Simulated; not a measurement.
This input was run:

```
crystal:
  lattice:
    - [5.0088553254, 0.0, 0.0]
    - [0.0, 5.0088553254, 0.0]
    - [0.0, 0.0, 5.0088553254]
  atoms:
    - { symbol: Sn, position: [0.0, 0.0, 0.0] }
    - { symbol: Pt, position: [0.5, 0.5, 0.5] }
    - { symbol: Se, position: [0.5, 0.5, 0.0] }
    - { symbol: Se, position: [0.0, 0.5, 0.5] }
    - { symbol: Se, position: [0.5, 0.0, 0.5] }
basis:
  ecutwfc: 420
kpoints:
  mp_grid: { grid: [8, 8, 8] }
  band_path:
    path:
      - [[0.0, 0.0, 0.0], [0.0, 0.5, 0.0], [0.5, 0.5, 0.0], [0.0, 0.0, 0.0], [0.5, 0.5, 0.5], [0.0, 0.5, 0.0]]
      - [[0.5, 0.5, 0.5], [0.5, 0.5, 0.0]]
    npoints: 14
hamiltonian:
  xc: pbe
scf:
  occupations: { method: gaussian, width: 0.1 }
  n_extra_bands: 12
output:
  forces: true
  stress: true
  eigenvalues: true
  populations: true
  dos: { projected: true, de: 0.02, nscf_kmesh: { grid: [10, 10, 10] } }
  bader: true
  write_density: true
  write_potential: true
  elf: true
  volumetric_format: npy
```

Command:
```bash
dft run input.yaml --threads 1 --pin off --max-ram 2560MiB --backend cpu --events-out ev --progress --plain --runs-dir out
```

What does the calculation give for the electronic structure? The path is Γ–X–M–Γ–R–X|R–M.

A metal: 5 bands cross the Fermi level along this path. Bands cross the Fermi level on X–M, M–Γ, Γ–R, R–X and R–M, and not on Γ–X. At Γ the nearest levels lie 0.75 eV below and 1.65 eV above the Fermi level. The density of states at the Fermi level isn't well fixed here: it changes fast, and within 0.3 eV it runs from 2.6 to 7.5 per eV and cell.

The structure is an invented one, so it need not be a known or stable phase. Spin-orbit coupling is left out, which matters for Pt.

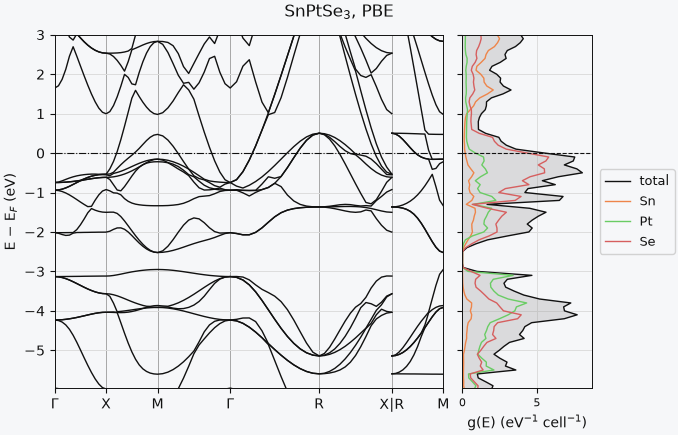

Band structure and density of states. Energies are counted from the Fermi level. The partial curves are projected on Löwdin-orthogonalised atomic shells.

Timing: the PBE single point behind this (5 atoms in its input) took 97 s of wall time on one thread of Intel Xeon Platinum 8259CL (Skylake/Cascade Lake), with a peak memory of 0.68 GiB. The host was shared, and the program was a development build.
